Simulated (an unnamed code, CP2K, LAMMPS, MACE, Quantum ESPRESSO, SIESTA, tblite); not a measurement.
**How stiff is amorphous 32Ga2O3-68GeO2 (mol %) (69 atoms)? Programs compared**

How stiff is amorphous 32Ga2O3-68GeO2 (mol %) (69 atoms) under an even change of volume, and do other programs and learned potentials give the same pressure and slope as plane waves?

The results are calculated values.

## Step 1: Set-up

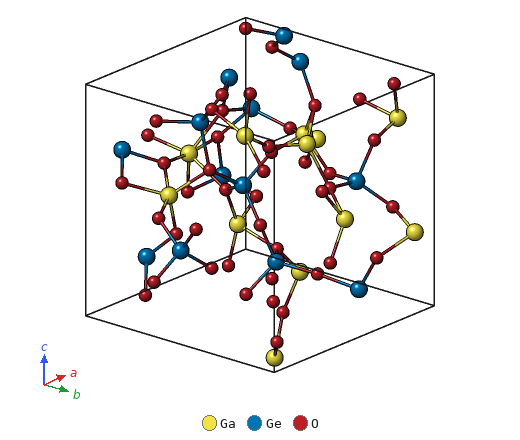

The cell (gallium yellow, germanium blue, oxygen red). Bonds to atoms that aren't drawn are left out. Some periodic images of atoms are drawn too.

The cell holds 69 atoms (12 Ga, 13 Ge and 44 O), with edges of 9.78, 9.78 and 9.78 Å. Recipe: 69 atoms (12 Fe, 13 Ge, 44 O) placed at random at 4.19 g/cm³, melted at 5000 K for 10 ps at fixed volume with the Morse and Coulomb pair potential with partial charges (Pedone, Malavasi, Menziani, Cormack and Segre, J. Phys. Chem. B 110, 11780 (2006)). Quenched from 5000 K to 300 K at 20 K/ps and fixed volume, held 5 ps, then minimised at fixed cell. Then Fe was replaced by Ga and the cell scaled by 1.006 (the potential has no terms for the new elements, so the cell is a start for a DFT relaxation). Then the atoms were relaxed with MACE MP-0b3 medium in the fixed cell.

Bonds by pair of elements; cutoffs follow the first minimum of g(r), held within bounds set by covalent radii, and pairs that aren't listed don't count as bonded:

```csv
pair A-B,cutoff (Å),bonds,mean length (Å),spread (Å),shortest (Å),B about A,A about B
O-Ge,2.27,54,1.80,0.062,1.70,1.23,4.15
O-Ga,2.38,56,1.97,0.109,1.78,1.27,4.67
```

## Step 2: The reference input

Quantum ESPRESSO 7.5: Kohn-Sham DFT, PBE, SSSP efficiency 1.3.0 pseudopotentials, plane waves. Its input, pw.in, for the unchanged cell:

```
&control
  calculation = 'scf'
  pseudo_dir = './pseudo'
  outdir = './tmp'
  disk_io = 'none'
  tprnfor = .true.
  tstress = .true.
/
&system
  ibrav = 0
  nat = 69
  ntyp = 3
  ecutwfc = 70
  ecutrho = 560
  nosym = .true.
  occupations = 'smearing'
  smearing = 'fd'
  degauss = 0.003675
/
&electrons
  conv_thr = 3.5e-07
  electron_maxstep = 100
  mixing_beta = 0.4
  mixing_mode = 'plain'
  diagonalization = 'david'
/
ATOMIC_SPECIES
Ga 69.723 Ga.upf
Ge 72.630 Ge.upf
O 15.999 O.upf
CELL_PARAMETERS angstrom
9.77983 0.00000 0.00000
0.00000 9.77983 0.00000
0.00000 0.00000 9.77983
ATOMIC_POSITIONS crystal
Ga 0.94852 0.93971 0.31756
Ga 0.84829 0.93473 0.83899
Ga 0.60126 0.64850 0.76917
Ga 0.31234 0.17780 0.47323
[... 63 atom lines left out ...]
O 0.94379 0.04740 0.98088
O 0.01090 0.53126 0.66237
K_POINTS gamma
```

```console
$ OMP_NUM_THREADS=1 pw.x -in pw.in > output.txt
```

Wall time 12 min (1 MPI rank of Intel Xeon 6975P-C (Granite Rapids), shared host); peak memory 3.2 GiB.

It converged with an r.m.s. force component of 0.076 eV/Å and a pressure of -3.1 GPa.

## Step 3: Levels of theory

Every level solves the same cells as single points. CPU time is summed over a level's finished runs, on a host shared with the other runs, so it is rough; the force column is the median over cells of the r.m.s. difference of force components from the reference.

| level | basis or training data | k-points | runs finished | CPU time | peak memory (GiB) | force difference (meV/Å) |
| --- | --- | --- | --- | --- | --- | --- |
| QE, PBE | plane waves, SSSP efficiency, 70/560 Ry | Γ | 3 of 3 | 35 min | 3.3 | reference |
| CP2K double zeta, PBE | DZVP-MOLOPT-SR, GTH-PBE potentials, 800 Ry | Γ | 3 of 3 | - | - | 61 |
| SIESTA DZP, PBE | DZP orbitals, shift 0.01 Ry, mesh 500 Ry | Γ | 3 of 3 | - | - | 340 |
| tblite GFN1-xTB | tight binding with its own dispersion term | Γ | 3 of 3 | - | - | 381 |
| MACE MP-0b3 medium | trained on PBE(+U) plane-wave data | - | 3 of 3 | - | - | 73 |
| MACE MPA-0 medium | trained on PBE(+U) plane-wave data | - | 3 of 3 | - | - | 75 |

The reference's own r.m.s. force component runs from 75 to 77 meV/Å over these cells. MACE MP-0b3 medium relaxed the atoms, so in the cells that it relaxed its own forces are small, and its entry isn't an independent test there.

## Step 4: Pressure against volume

The cell is scaled evenly, and at each volume MACE MP-0b3 medium relaxes the atoms again before the single points. The unchanged volume is 13.556 Å³ an atom. Pressures in GPa:

```csv
level,-3 %,0,+3 %
"QE, PBE",-1.77,-3.06,-3.52
"CP2K double zeta, PBE",0.00,-1.34,-1.83
"SIESTA DZP, PBE",3.40,1.90,1.36
tblite GFN1-xTB,-1.96,-3.10,-3.60
MACE MP-0b3 medium,-1.95,-3.15,-3.62
MACE MPA-0 medium,-1.65,-2.84,-3.26
```

Energy less that of the unchanged cell at the same level, in meV an atom:

```csv
level,-3 %,+3 %
"QE, PBE",-6.08,7.42
"CP2K double zeta, PBE",-5.69,7.87
"SIESTA DZP, PBE",-8.55,11.01
tblite GFN1-xTB,4.71,-3.80
MACE MP-0b3 medium,-6.69,7.91
MACE MPA-0 medium,-6.38,7.71
```

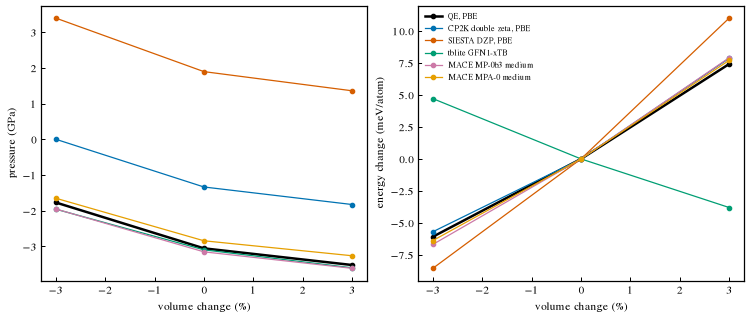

Pressure and energy against volume, by level.

## Step 5: Moduli

From the three volumes nearest the unchanged one: B from the slope of pressure against ln V and from the curvature of the energy, the pressure that the slope of the energy implies, and the volume change at which the printed pressure crosses zero (a dash if it doesn't within the range).

```csv
level,B from pressures (GPa),B from energies (GPa),printed pressure (GPa),pressure from energies (GPa),zero pressure at (%)
"QE, PBE",29.3,17.6,-3.06,-2.66,-
"CP2K double zeta, PBE",30.5,28.5,-1.34,-2.67,-3.0
"SIESTA DZP, PBE",34.0,32.3,1.90,-3.85,-
tblite GFN1-xTB,27.4,12.0,-3.10,1.68,-
MACE MP-0b3 medium,27.8,16.1,-3.15,-2.87,-
MACE MPA-0 medium,26.9,17.4,-2.84,-2.78,-
```

As a check by hand on the reference: from -3 to +3 % the pressure falls by 1.75 GPa while ln V grows by 0.0600, a ratio of 29.2 GPa.

Gap between the highest filled and the lowest empty level on the runs' k-points, in eV:

```csv
level,-3 %,0,+3 %
"QE, PBE",1.44,1.32,1.18
"CP2K double zeta, PBE",1.38,1.25,1.12
"SIESTA DZP, PBE",1.30,1.17,1.06
```

## Step 6: Outcome

The plane-wave reference (PBE) gives a bulk modulus of 29.3 GPa from its pressures, at a volume where its pressure is -3.06 GPa, and the pressure stays negative over the whole range. Other programs at PBE: CP2K double zeta, PBE 30.5 GPa (+4 %) and SIESTA DZP, PBE 34.0 GPa (+16 %); their pressures lie +1.72 to +4.95 GPa from the reference's. Learned potentials: MACE MP-0b3 medium 27.8 GPa (-5 %) and MACE MPA-0 medium 26.9 GPa (-8 %); their pressures lie -0.10 to +0.21 GPa from the reference's.

Tight binding: tblite GFN1-xTB 27.4 GPa (-6 %); its pressure lies -0.04 GPa from the reference's. The moduli are read at one volume but at unlike pressures, and a cell under tension is as a rule softer than one under compression. Moduli from the energies run from 12 to 32 GPa and part from those from pressures by as much as -56 % (tblite GFN1-xTB); they rest on small differences of energy, and for levels other than MACE MP-0b3 medium they hold the work of leftover forces. Printed pressure and the slope of the energy part noticeably for CP2K double zeta, PBE, SIESTA DZP, PBE and tblite GFN1-xTB; the atoms move along a path that isn't these levels' own, so their forces do work along it, and an error in the stress can't be told from that. The reference's gap falls as the cell grows, from 1.44 eV at -3 % to 1.18 eV at +3 %.

**Limits.** The atoms follow MACE MP-0b3 medium, not each level's own minimum, so these moduli only approach relaxed ones and hang on that choice. Three points at finite strain give rough moduli, at the given volume rather than at zero pressure. Pressures at a fixed plane-wave cutoff or in a small atom-centred basis hold some basis error. The quench rate of 20 K/ps is many orders above laboratory rates, so the cell is likely richer in defects and strain than a real sample. The reference samples only Γ, in a cell whose shortest periodic width is 10 Å. The reference isn't exact: its cutoffs and mesh weren't converged further here. SIESTA's automatically made basis is far from complete, and its potentials were converted by us (checked for H, C, O, Si, Ge and Ca alone). Spin–orbit coupling is left out. Where levels are smeared, the DFT runs use Fermi–Dirac occupations at 580 K (0.05 eV), and energies are free energies.

[Logs are printed without paths, hosts, clocks, repeated set-up lines and the standing remarks that a program may print on its own settings, such as how far it seeks lower states.]

[Hosts, paths, dates, database ids (printed as entryN), source tags and the programs' standing remarks are cut or masked in the printed files.]
